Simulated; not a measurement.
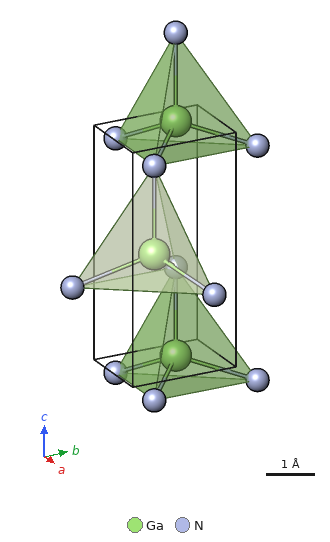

**Figure 1.** The structure (polyhedral view of the cell of the calculation, seen slightly off an axis; polyhedra are completed across the faces of the cell).

**Single-point calculation of GaN**

System: GaN (P6₃mc, 4 atoms in the cell).
Method: DFT, r2SCAN, plane waves, PAW, no spin polarisation.

The structure derives from an entry of the Crystallography Open Database.

The program's output
```
Engine: dft, x86_64-unknown-linux-gnu
Pseudopotentials: kind: paw
Pseudopotential: Ga, paw, valence charge 13, recommended cutoff 500 eV (meta_gga), Ga.paw
Pseudopotential: N, paw, valence charge 5, recommended cutoff 500 eV (meta_gga), N.paw
Functional definition: r2SCAN
  parameter k0 = 0.174
  parameter k1 = 0.065
  parameter a1 = 4.9479
  exchange = r2scan_x(k0 = k0, k1 = k1, a1 = a1)
  correlation = r2scan_c
Crystal: 4 atoms, lattice volume = 42.755 Å³
Basis set: ecut = 500 eV, 1099 PW (Γ), exchange–correlation on 96×96×160 points (64 copies of the dense FFT grid, shifted against one another)
Bands: 22, of which v1, the nominal top of the filled ones, is band 18 counted from 1 (17 counted from 0)
Symmetry: 12 space group operations
Space group: P63mc (ITA 186), of the structure as read, at distance tolerance 3.5e-5 Å
k-points: 76 of 864 (time reversal used)
Non-local potential: Ga, projectors of the file, l = 0: 2, l = 1: 2, l = 2: 3, l = 3: 1
Non-local potential: N, projectors of the file, l = 0: 2, l = 1: 2, l = 2: 1
PAW form: soft (Blöchl's): semilocal exchange-correlation on the pseudo side does not see the compensation charge
PAW frozen core: Ga, regenerated for the run's functional (the file was generated under x = pbe(κ = 0.804, μ = 0.2195149727645171), c = pbe(β = 0.06672455060314922))
PAW frozen core: N, regenerated for the run's functional (the file was generated under x = pbe(κ = 0.804, μ = 0.2195149727645171), c = pbe(β = 0.06672455060314922))
PAW one-centre angular grid: Ga, 590 points (default); XC on 160 Gauss nodes
PAW one-centre angular grid: N, 302 points (default); XC on 160 Gauss nodes
Initial density: superposition of atomic densities (neutral atoms: chi_scale 0, normalization atom), corrected by the library's trained network
Initial wavefunctions: pseudopotential atomic-orbital guess
Functional: x = r2scan, c = r2scan; τ floored in thin density (d = 2e-4 eV/Å³)
SCF iter   1: F=—  HF=-8352.587261 eV  |F-HF|=—  |Δ(HF+E_count)|=         —  Δρ=1.28e-2  dr2=2.69e-2  dr2_τ=2.34e-1  ethr=1.77e-3  ⟨swp⟩=5.6  Hψ=7167  notcnv=0
SCF iter   2: F=—  HF=-8352.690189 eV  |F-HF|=—  |Δ(HF+E_count)|=   1.03e-1  Δρ=8.78e-3  dr2=2.16e-2  dr2_τ=3.17e-4  ethr=7.48e-5  ⟨swp⟩=3.0  Hψ=4254  notcnv=0
SCF iter   3: F=—  HF=-8352.663391 eV  |F-HF|=—  |Δ(HF+E_count)|=   2.68e-2  Δρ=2.94e-3  dr2=2.32e-3  dr2_τ=1.62e-4  ethr=5.99e-5  ⟨swp⟩=2.6  Hψ=3419  notcnv=0
SCF iter   4: F=—  HF=-8352.662478 eV  |F-HF|=—  |Δ(HF+E_count)|=   9.13e-4  Δρ=1.55e-3  dr2=9.15e-4  dr2_τ=1.07e-4  ethr=6.46e-6  ⟨swp⟩=2.0  Hψ=3323  notcnv=0
SCF iter   5: F=—  HF=-8352.662192 eV  |F-HF|=—  |Δ(HF+E_count)|=   2.86e-4  Δρ=9.55e-5  dr2=1.49e-6  dr2_τ=4.88e-7  ethr=2.54e-6  ⟨swp⟩=2.0  Hψ=2806  notcnv=0
SCF iter   6: F=—  HF=-8352.662187 eV  |F-HF|=—  |Δ(HF+E_count)|=   4.50e-6  Δρ=4.00e-5  dr2=6.34e-7  dr2_τ=2.70e-8  ethr=4.14e-9  ⟨swp⟩=2.1  Hψ=3015  notcnv=0
SCF iter   7: F=-8352.662187 eV  HF=-8352.662187 eV  |F-HF|=1.43e-9  |Δ(HF+E_count)|=   1.13e-7  Δρ=2.63e-6  dr2=2.91e-9  dr2_τ=4.23e-11  ethr=2.78e-10  ⟨swp⟩=3.0  Hψ=6928  notcnv=0
SCF 1 converged in 7 iterations: F = -8352.662187 eV  dr2 = 2.91e-9
  greatest PAW one-centre occupation: 0.995 electrons in one spin orbital (limit 2), on the Ga atom at site 1 (counted from 0), in its partial waves of l = 2
```

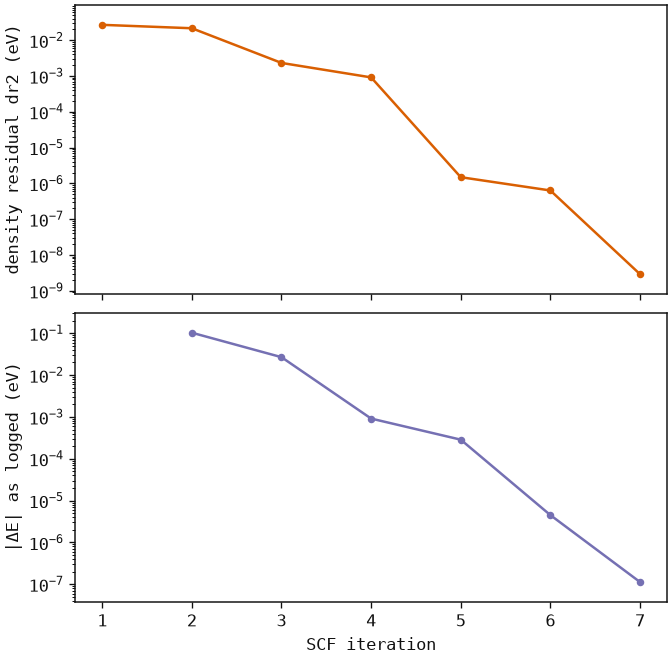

**Figure 2.** Convergence of the self-consistent field: density residual dr2 and size of the energy change against the SCF iteration. The residual falls at every step.

```
SCF converged after 7 iterations
Free energy (F): -8352.662187 eV
Harris-Foulkes:  -8352.662187 eV  (|F-HF|=1.43e-9)
Internal energy: -8352.662187 eV  (E = F + TS)
E sigma→0 (E₀):  -8352.662187 eV
Fermi energy:    11.854005 eV
--- Per-component energies (eV) ---
  E_band       = 1.330188
  E_kinetic    = 499.901263
  E_local      = -3806.503497  (includes V_loc(G=0)·N_el)
  E_nonlocal   = 953.390535
  E_hartree    = 1766.277972
  E_xc         = -245.643034
  E_vxc        = -290.155134  (∫ρ·V_xc dr)
  E_paw        = -4274.312486  (= ΣΔE_a)
  E_vpaw       = -903.639625  (= ΣTr[D̂ρ^β])
  E_aug_tail   = -0.000041  (compensation charges beyond the density's cutoff)
  E_vtau       = 15.781657  (kinetic-family band-sum trace: ∫τ·v_τ [+ j·A + Jᵃ·Aᵃ] dr)
  E_ewald      = -3244.407631
  E_core_change = -1.365269  (= ΣΔE_core)
  E_smearing   = -0.000000  (= −TS)
  E_closure    = -0.000000  (closes the sum)
  Σ components = -8352.662187   (vs F -8352.662187, Δ=0.00e0)
--- Forces (eV/Å), atoms counted from 1 ---
  atom   1  Ga     0.00000000     0.00000000     0.00872775
  atom   2  Ga     0.00000000     0.00000000     0.00872775
  atom   3  N     -0.00000000    -0.00000000    -0.00872169
  atom   4  N      0.00000000     0.00000000    -0.00872169
  max |Σ_I F_I| component: 1.21e-5 eV/Å
--- Stress (GPa, compression-positive) ---
       13.945838      -0.000000       0.000000
       -0.000000      13.945838       0.000000
        0.000000      -0.000000      13.859721
  P = ⅓ Tr σ = 13.9171 GPa (139.171 kbar)
--- Band table (eV; the first three rows and the last of 76) ---
  k-point 0: bands = ["-6.9060", "-5.7407", "-3.4954", "-3.4783", "-3.4783", "-3.3971", "-3.3971", "-3.1391", "-3.1391", "-3.0231", "-3.0231", "-1.8742", "2.8352", "9.3137", "9.3137", "10.4177", "10.4626", "10.4626", "13.2453", "15.7288", "20.8144", "21.4396"]
  k-point 1: bands = ["-6.8162", "-5.7941", "-3.4759", "-3.4759", "-3.4740", "-3.4054", "-3.4054", "-3.1286", "-3.1286", "-3.0283", "-3.0283", "-2.1770", "3.4058", "9.3874", "9.3874", "9.6349", "10.3825", "10.3825", "13.8879", "15.7818", "20.6019", "21.4628"]
  k-point 2: bands = ["-6.5717", "-5.9656", "-3.4668", "-3.4668", "-3.4259", "-3.4259", "-3.3855", "-3.1021", "-3.1021", "-3.0443", "-3.0443", "-2.7346", "4.7517", "8.1113", "9.5910", "9.5910", "10.1657", "10.1657", "14.9345", "15.8586", "20.1608", "20.5998"]
  k-point 75: bands = ["-5.5105", "-5.5105", "-3.3209", "-3.3209", "-3.2998", "-3.2998", "-3.1176", "-3.1176", "-3.0956", "-3.0956", "-1.4320", "-1.4320", "3.9130", "3.9130", "5.8264", "5.8264", "8.8100", "8.8100", "17.8872", "17.8872", "18.5140", "18.5140"]
```

This output came from the following input.

Input
```yaml
crystal:
  lattice:
    - [3.1180264567, 0.0, 0.0]
    - [-1.5590132283, 2.7002901212, 0.0]
    - [0.0, 0.0, 5.0780802829]
  atoms:
    - { symbol: Ga, position: [0.3333333333, 0.6666666667, -0.0008552165] }
    - { symbol: Ga, position: [0.6666666667, 0.3333333333, 0.4991447835] }
    - { symbol: "N", position: [0.3333333333, 0.6666666667, 0.3758552165] }
    - { symbol: "N", position: [0.6666666667, 0.3333333333, 0.8758552165] }
basis:
  ecutwfc: 500
kpoints:
  mp_grid: { grid: [12, 12, 6] }
hamiltonian:
  xc: r2scan
scf:
  occupations: { method: gaussian, width: 0.02 }
  mixing: { preconditioner: ldos }
output:
  forces: true
  eigenvalues: true
  stress: true
```

Launched with:
```bash
dft run input.yaml --threads 1 --pin off --max-ram 2560MiB --backend cpu --events-out ev --progress --plain --runs-dir out
```

Summary

```csv
quantity,value
outcome,converged
space group (tolerance 0.01 Å),P6₃mc (186)
electrons treated,36
free energy,−8352.6622 eV
Fermi energy,11.854 eV
gap on the k-point mesh,2.78 eV
pressure,13.92 GPa
largest force (length of the vector),0.009 eV/Å
hardware,"1 thread of AMD EPYC (Zen 3), 64 GiB of memory available, shared host"
wall time,17 s
peak memory,0.54 GiB
```

Notes

Settings chosen away from the usual ones: scf.mixing.preconditioner set to ldos. The cell is under a pressure of 13.9 GPa at this level, so it is not at its equilibrium volume.
